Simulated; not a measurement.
## MgNi3C: parallel and opposed starts

Wanted: the moments of MgNi3C and the energy of each order that was tried.

Main program and level: unnamed code; PBEsol; plane-wave spin-polarised DFT, collinear, PAW, self-consistent single point; PAW set soft_1.

**1. Starting point**

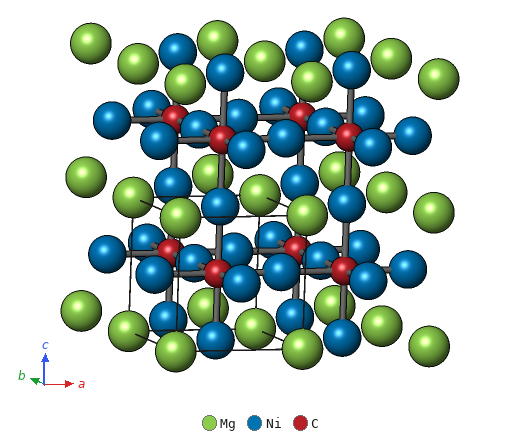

The cell as given, slightly off an axis (magnesium green, nickel blue, carbon red). 2×2×2 cells are drawn. Some periodic images of atoms are drawn too.

Structure file:

```cif
data_structure
_symmetry_space_group_name_H-M 'P 1'
_symmetry_Int_Tables_number 1
_cell_length_a 3.8089
_cell_length_b 3.8089
_cell_length_c 3.8089
_cell_angle_alpha 90.000
_cell_angle_beta 90.000
_cell_angle_gamma 90.000
_cell_volume 55.26
loop_
_atom_site_label
_atom_site_type_symbol
_atom_site_fract_x
_atom_site_fract_y
_atom_site_fract_z
_atom_site_occupancy
Mg1 Mg 0.00000 0.00000 0.00000 1
Ni2 Ni 0.00000 0.50000 0.50000 1
Ni3 Ni 0.50000 0.00000 0.50000 1
Ni4 Ni 0.50000 0.50000 0.00000 1
C5 C 0.50000 0.50000 0.50000 1
```

**2. Start 1: ferro +++**

A self-consistent run from these starting moments shows which magnetic state they lead to.

All moments start parallel, the simplest order.

Input file input.yaml:

```yaml
crystal:
  lattice:
    - [3.8089, 0.0, 0.0]
    - [0.0, 3.8089, 0.0]
    - [0.0, 0.0, 3.8089]
  atoms:
    - { symbol: Mg, position: [0.0, 0.0, 0.0] }
    - { symbol: Ni, position: [0.0, 0.5, 0.5], spin: 1.0 }
    - { symbol: Ni, position: [0.5, 0.0, 0.5], spin: 1.0 }
    - { symbol: Ni, position: [0.5, 0.5, 0.0], spin: 1.0 }
    - { symbol: C, position: [0.5, 0.5, 0.5] }
magnetization:
  spin_polarized: true
kpoints:
  mp_grid: { grid: [10, 10, 10] }
hamiltonian:
  xc: pbesol
  pseudopotentials: { kind: paw, paw: { folder: soft_1 }, xc_functional: pbe }
scf:
  occupations: { method: fermi_dirac, width: 0.1 }
  lower_state_search: "off"
checkpoint:
  write: ground.run
  compress: false
  write_wavefunctions: false
  write_every: 100000
```

Command:

```
> dft run input.yaml --threads 4 --pin off --max-ram 8192MiB --backend cpu --events-out ev --progress --plain --runs-dir out
```

Numbers of over 12 decimals in the logs are rounded to 6 here.

The log of the run:

```text
Engine: dft, aarch64-unknown-linux-gnu
Pseudopotentials: kind: paw
Pseudopotential: Mg, paw, valence charge 10, recommended cutoff 420 eV (normal), soft_1/Mg.paw
Pseudopotential: Ni, paw, valence charge 18, recommended cutoff 420 eV (normal), soft_1/Ni.paw
Pseudopotential: C, paw, valence charge 4, recommended cutoff 420 eV (normal), soft_1/C.paw
Functional definition: PBEsol
  exchange = pbesol_x
  correlation = pbesol_c
Crystal: 5 atoms, lattice volume = 55.258 Å³
Basis set: ecut = 420 eV, 1045 PW (Γ)
Bands: 43, of which v1, the nominal top of the filled ones, is band 34 counted from 1 (33 counted from 0)
Symmetry: 48 space group operations
Space group: Pm-3m (ITA 221), of the structure as read, at distance tolerance 3.8e-5 Å
Magnetic group: BNS 221.92 (UNI 1594), of the structure as read, at distance tolerance 3.8e-5 Å
k-points: 56 of 1000
Non-local potential: Mg, projectors of the file, l = 0: 3, l = 1: 2, l = 2: 1
Non-local potential: Ni, projectors of the file, l = 0: 3, l = 1: 2, l = 2: 3, l = 3: 1
Non-local potential: C, projectors of the file, l = 0: 2, l = 1: 2, l = 2: 1
PAW form: soft (Blöchl's): semilocal exchange-correlation on the pseudo side does not see the compensation charge
PAW frozen core: Mg, regenerated for the run's functional, and the local potential with it (the file was generated under x = pbe(κ = 0.804, μ = 0.219515), c = pbe(β = 0.066725))
PAW frozen core: Ni, regenerated for the run's functional, and the local potential with it (the file was generated under x = pbe(κ = 0.804, μ = 0.219515), c = pbe(β = 0.066725))
PAW frozen core: C, regenerated for the run's functional, and the local potential with it (the file was generated under x = pbe(κ = 0.804, μ = 0.219515), c = pbe(β = 0.066725))
PAW one-centre angular grid: Mg, 110 points (default); XC on 64 Gauss nodes
PAW one-centre angular grid: Ni, 590 points (default); XC on 64 Gauss nodes
PAW one-centre angular grid: C, 110 points (default); XC on 64 Gauss nodes
Initial density: superposition of atomic densities (chi_scale 0.1, normalization cell, long waves kept (reshape's long-wave potential 0.01 eV rms))
Starting moments: Σ|m| = 3 μB on 3 of 5 sites
Initial wavefunctions: pseudopotential atomic-orbital guess
Functional: x = pbesol(κ = 0.804, μ = 0.123457), c = pbesol(β = 0.046)
iter 1 solved again at ethr=1.44e-3 eV; its pass at ethr=3.10e-3 eV (dr2=9.80e-1 eV) is discarded
SCF iter   1: F=—  HF=-19574.557075 eV  |F-HF|=—  |Δ(HF+E_count)|=         —  Δρ=7.06e-2 (↑5.59e-2 ↓7.06e-2)  dr2=9.75e-1  dr2_m=1.69e0  M=1.186 μB ∫|m|=1.322 μB  β_m=0.30  ethr=1.44e-3  ⟨swp⟩=1.0  Hψ=22461  notcnv=0
preconditioner: auto → Kerker (q_TF=auto, 2.824 Å⁻¹)  [metal: Δε(μ)=0.004 eV  Ē_g=8.972 eV  σ=0.100 eV  W_gap=0.01  n_scr=18 (ndim 8)  ℏωp=30.0 eV  f_vac=0.000  D(μ)=3.23/eV (n_scr^D=26)]
spin=Collinear: Kerker preconditioning applied to the charge; magnetization (m = ρ↑ − ρ↓) channel mixes plain (no charge-response kernel on spin).
SCF iter   2: F=—  HF=-19574.496145 eV  |F-HF|=—  |Δ(HF+E_count)|=   6.09e-2  Δρ=4.96e-2 (↑4.93e-2 ↓4.96e-2)  dr2=4.54e-1  dr2_m=1.08e0  M=1.058 μB ∫|m|=1.196 μB  β_m=0.30  ethr=1.43e-3  ⟨swp⟩=2.0  Hψ=5696  notcnv=0
SCF iter   3: F=—  HF=-19574.436179 eV  |F-HF|=—  |Δ(HF+E_count)|=   6.00e-2  Δρ=4.16e-2 (↑3.63e-2 ↓4.16e-2)  dr2=1.04e-1  dr2_m=7.55e-1  M=0.912 μB ∫|m|=1.047 μB  β_m=0.30  ethr=6.68e-4  ⟨swp⟩=2.5  Hψ=7004  notcnv=0  defer=44
SCF iter   4: F=—  HF=-19574.472327 eV  |F-HF|=—  |Δ(HF+E_count)|=   3.61e-2  Δρ=3.27e-2 (↑3.09e-2 ↓3.27e-2)  dr2=4.50e-2  dr2_m=5.05e-1  M=0.813 μB ∫|m|=0.941 μB  β_m=0.30  ethr=1.53e-4  ⟨swp⟩=1.7  Hψ=5937  notcnv=0  defer=84
SCF iter   5: F=—  HF=-19574.486154 eV  |F-HF|=—  |Δ(HF+E_count)|=   1.38e-2  Δρ=2.70e-2 (↑2.70e-2 ↓2.40e-2)  dr2=6.85e-3  dr2_m=3.29e-1  M=0.743 μB ∫|m|=0.861 μB  β_m=0.30  ethr=6.62e-5  ⟨swp⟩=2.0  Hψ=7431  notcnv=0  defer=84
SCF iter   6: F=—  HF=-19574.506099 eV  |F-HF|=—  |Δ(HF+E_count)|=   1.99e-2  Δρ=2.23e-2 (↑2.23e-2 ↓2.06e-2)  dr2=3.09e-3  dr2_m=2.32e-1  M=0.667 μB ∫|m|=0.776 μB  β_m=0.30  ethr=1.01e-5  ⟨swp⟩=1.8  Hψ=5824  notcnv=0  defer=84
SCF iter   7: F=—  HF=-19574.519821 eV  |F-HF|=—  |Δ(HF+E_count)|=   1.37e-2  Δρ=1.88e-2 (↑1.88e-2 ↓1.73e-2)  dr2=1.22e-3  dr2_m=1.65e-1  M=0.603 μB ∫|m|=0.703 μB  β_m=0.30  ethr=4.55e-6  ⟨swp⟩=2.2  Hψ=8471  notcnv=0  defer=84
SCF iter   8: F=—  HF=-19574.528936 eV  |F-HF|=—  |Δ(HF+E_count)|=   9.12e-3  Δρ=1.61e-2 (↑1.48e-2 ↓1.61e-2)  dr2=8.38e-4  dr2_m=1.21e-1  M=0.543 μB ∫|m|=0.634 μB  β_m=0.30  ethr=1.80e-6  ⟨swp⟩=1.5  Hψ=5931  notcnv=0  defer=84
SCF iter   9: F=—  HF=-19574.535928 eV  |F-HF|=—  |Δ(HF+E_count)|=   6.99e-3  Δρ=1.37e-2 (↑1.27e-2 ↓1.37e-2)  dr2=4.84e-4  dr2_m=8.83e-2  M=0.494 μB ∫|m|=0.575 μB  β_m=0.30  ethr=1.23e-6  ⟨swp⟩=2.1  Hψ=7151  notcnv=0  defer=84
[...]
spin-set hold released at iteration 9 (site moments contracting): the magnetisation degrees of freedom join the quasi-Newton model from the next iteration; the mixer history was flushed
[...]
SCF iter  12: F=—  HF=-19574.558348 eV  |F-HF|=—  |Δ(HF+E_count)|=   5.10e-3  Δρ=2.13e-3 (↑2.13e-3 ↓8.49e-4)  dr2=8.49e-4  dr2_m=9.95e-4  M=0.105 μB ∫|m|=0.123 μB  β_m=0.70  ethr=2.26e-7  ⟨swp⟩=2.5  Hψ=9644  notcnv=0  defer=126
SCF iter  13: F=—  HF=-19574.558958 eV  |F-HF|=—  |Δ(HF+E_count)|=   6.10e-4  Δρ=1.15e-3 (↑1.15e-3 ↓4.70e-4)  dr2=2.86e-4  dr2_m=2.87e-4  M=0.059 μB ∫|m|=0.068 μB  β_m=0.85  ethr=2.26e-7  ⟨swp⟩=2.0  Hψ=7676  notcnv=0  defer=157
SCF iter  14: F=—  HF=-19574.559203 eV  |F-HF|=—  |Δ(HF+E_count)|=   2.45e-4  Δρ=1.25e-4 (↑8.92e-5 ↓1.25e-4)  dr2=4.41e-6  dr2_m=3.38e-6  M=0.005 μB ∫|m|=0.006 μB  β_m=0.93  ethr=2.26e-7  ⟨swp⟩=2.0  Hψ=7427  notcnv=0  defer=169
SCF iter  15: F=—  HF=-19574.559218 eV  |F-HF|=—  |Δ(HF+E_count)|=   1.42e-5  Δρ=1.28e-4 (↑1.01e-4 ↓1.28e-4)  dr2=1.62e-5  dr2_m=4.67e-7  M=0.002 μB ∫|m|=0.002 μB  β_m=0.93  ethr=6.49e-9  ⟨swp⟩=2.0  Hψ=8564  notcnv=0  defer=186
SCF iter  16: F=—  HF=-19574.559216 eV  |F-HF|=—  |Δ(HF+E_count)|=   1.93e-6  Δρ=3.52e-5 (↑1.28e-5 ↓3.52e-5)  dr2=1.57e-7  dr2_m=2.79e-7  M=-0.001 μB ∫|m|=0.001 μB  β_m=0.96  ethr=6.49e-9  ⟨swp⟩=2.0  Hψ=7381  notcnv=0  defer=186
iter 17 did not close the SCF: its close was put off for a magnetic moment that had not settled (scf_convergence_deferred on its scf_iter line)
SCF iter  17: F=-19574.559216 eV  HF=-19574.559216 eV  |F-HF|=2.15e-8  |Δ(HF+E_count)|=   1.26e-7  Δρ=1.03e-5 (↑1.68e-6 ↓1.03e-5)  dr2=3.20e-8  dr2_m=1.51e-8  M=-0.000 μB ∫|m|=0.000 μB  β_m=0.98  ethr=1.47e-10  ⟨swp⟩=2.7  Hψ=11019  notcnv=0
iter 18 did not close the SCF: its close was put off for a magnetic moment that had not settled (scf_convergence_deferred on its scf_iter line)
SCF iter  18: F=-19574.559216 eV  HF=-19574.559216 eV  |F-HF|=1.86e-10  |Δ(HF+E_count)|=   2.26e-9  Δρ=7.97e-7 (↑4.92e-7 ↓7.97e-7)  dr2=3.02e-10  dr2_m=1.55e-10  M=-0.000 μB ∫|m|=0.000 μB  β_m=0.99  ethr=4.71e-11  ⟨swp⟩=1.0  Hψ=10768  notcnv=0
SCF iter  19: F=-19574.559216 eV  HF=-19574.559216 eV  |F-HF|=3.64e-11  |Δ(HF+E_count)|=  1.46e-11  Δρ=1.25e-7 (↑1.22e-7 ↓1.25e-7)  dr2=4.44e-11  dr2_m=1.20e-12  M=0.000 μB ∫|m|=0.000 μB  ethr=1.00e-12  ⟨swp⟩=1.7  Hψ=13371  notcnv=0
WARN: the starting moments were not kept: the SCF closed with an absolute magnetisation of 2.0e-6 μB, where they sum to 3 μB in size (3 sites). That is at most 0.1 of that sum. Measured as dr2_m measures the in/out step, that magnetisation stands 2.7e-12 eV from none, at or under the dr2_threshold of 1.0e-7 eV: it is no larger than a step whose dr2_m would equal this threshold. The system may hold no moment; this SCF [...]
SCF 1 converged in 19 iterations: F = -19574.559216 eV  dr2 = 4.44e-11
  greatest PAW one-centre occupation: 1.001 electrons in one spin orbital (limit 2), on the Ni atom at site 2 (counted from 0), in its partial waves of l = 1
SCF converged after 19 iterations
Magnetization: 0.0000 μB (34.0000 up, 34.0000 down)
Absolute magnetization: 0.0000 μB (∫|ρ↑−ρ↓|, with the PAW one-centre terms)
Spin contamination: 0.0000 ħ² per cell (⟨S²⟩ above its minimum at these occupations)
Per-site moments (μB) at R_I (Å): [(-8.826036675758608e-8, 1.110986), (5.206433890095551e-7, 0.785586), (5.206433891760704e-7, 0.785586), (5.206433889300883e-7, 0.785586), (-6.251857431603921e-8, 0.785586)]
Free energy (F): -19574.559216 eV
Harris-Foulkes:  -19574.559216 eV  (|F-HF|=3.64e-11)
Internal energy: -19574.433021 eV  (E = F + TS)
E sigma→0 (E₀):  -19574.496118 eV
Entropy (-TS):   -0.126195 eV (-25.239 meV/atom)
Fermi energy:    14.259714 eV
--- Per-component energies (eV) ---
  E_band       = -1307.369647
  E_kinetic    = 1180.479725
  E_local      = -11211.784795  (includes V_loc(G=0)·N_el)
  E_nonlocal   = -127.335544
  E_hartree    = 5611.145744
  E_xc         = -410.776350
  E_vxc        = -529.717888  (∫ρ·V_xc dr)
  E_paw        = -5252.241953  (= ΣΔE_a)
  E_vpaw       = -1841.305213  (= ΣTr[D̂ρ^β])
  E_aug_tail   = 0.002595  (compensation charges beyond the density's cutoff)
  E_ewald      = -9364.594273
  E_core_change = 0.671831  (= ΣΔE_core)
  E_smearing   = -0.126195  (= −TS)
  E_closure    = 0.000000  (closes the sum)
  Σ components = -19574.559216   (vs F -19574.559216, Δ=0.00e0)
```

It took 9 s on 4 threads of Arm Neoverse V1, shared host; peak memory 0.5 GiB; 29 s of CPU time.

The site moment vanishes on all atoms.

The run ends non-magnetic by the rule used here (no moment over 0.15 μB; the largest is 0.000).

**3. Order 2, typed as ferri ++−**

Now an order with opposed moments, at the same cutoff and smearing.

Edit input.yaml of step 2 so:

```diff
@@ -9,3 +9,3 @@
     - { symbol: Ni, position: [0.5, 0.0, 0.5], spin: 1.0 }
-    - { symbol: Ni, position: [0.5, 0.5, 0.0], spin: 1.0 }
+    - { symbol: Ni, position: [0.5, 0.5, 0.0], spin: -1.0 }
     - { symbol: C, position: [0.5, 0.5, 0.5] }
```

The log of the run:

```text
[...]
Crystal: 5 atoms, lattice volume = 55.258 Å³
Basis set: ecut = 420 eV, 1045 PW (Γ)
Bands: 43, of which v1, the nominal top of the filled ones, is band 34 counted from 1 (33 counted from 0)
Symmetry: 16 space group operations
[...]
k-points: 126 of 1000
[...]
Starting moments: Σ|m| = 3 μB on 3 of 5 sites
[...]
SCF iter  23: F=-19574.559216 eV  HF=-19574.559216 eV  |F-HF|=2.28e-9  |Δ(HF+E_count)|=   5.67e-9  Δρ=1.43e-6 (↑1.43e-6 ↓1.09e-6)  dr2=2.58e-9  dr2_m=3.05e-11  M=0.000 μB ∫|m|=0.000 μB  ethr=1.47e-10  ⟨swp⟩=2.2  Hψ=20631  notcnv=0
[...]
SCF 1 converged in 23 iterations: F = -19574.559216 eV  dr2 = 2.58e-9
[...]
SCF converged after 23 iterations
Magnetization: 0.0000 μB (34.0000 up, 34.0000 down)
Absolute magnetization: 0.0000 μB (∫|ρ↑−ρ↓|, with the PAW one-centre terms)
[...]
Per-site moments (μB) at R_I (Å): [(-9.891388811737927e-8, 1.110986), (2.4955503528772765e-6, 0.785586), (2.4955503527661313e-6, 0.785586), (-3.2288088694633366e-7, 0.785586), (-4.2492724321467747e-7, 0.785586)]
Free energy (F): -19574.559216 eV
[...]
Internal energy: -19574.433021 eV  (E = F + TS)
E sigma→0 (E₀):  -19574.496118 eV
Entropy (-TS):   -0.126195 eV (-25.239 meV/atom)
Fermi energy:    14.259716 eV
[...]
```

The job ended after 17 s (4 threads; peak memory 0.67 GiB; 66 s of CPU time).

The site moment vanishes on all atoms.

The run ends non-magnetic by the rule used here (no moment over 0.15 μB; the largest is 0.000).

**4. What came out**

```
lowest state found        : non-magnetic
starts that kept a moment : 0 of 2
```

None of the 2 starts keeps a moment, so these runs find no magnetism at this level; orders in larger cells may still exist. The runs' energies spread over under 0.001 meV an atom.

What this leaves open: Only free energies at a smearing of 0.1 eV are compared; with states at the Fermi level the differences shift at zero width. Only 1 distinct collinear end states were compared; further patterns, canted and longer-period orders are not in the ranking. The cell is a database entry; whether it is the phase that this substance takes at low temperature was not checked, so the results belong to this structure alone. The program's own search for lower states was off in the run that this rests on.

[Logs and program files are shortened in this print: banners, set-up blocks, solver, clock and traceback lines can be left out without a mark of their own.]

[Logs are printed without paths, hosts, clocks, repeated set-up lines and the standing remarks that a program may print on its own settings, such as how far it seeks lower states.]

[Hosts, paths, dates, database ids (printed as entryN), source tags and the programs' standing remarks are cut or masked in the printed files.]

[Where a cell is said to come from a database of computed structures, the database is the Materials Project.]
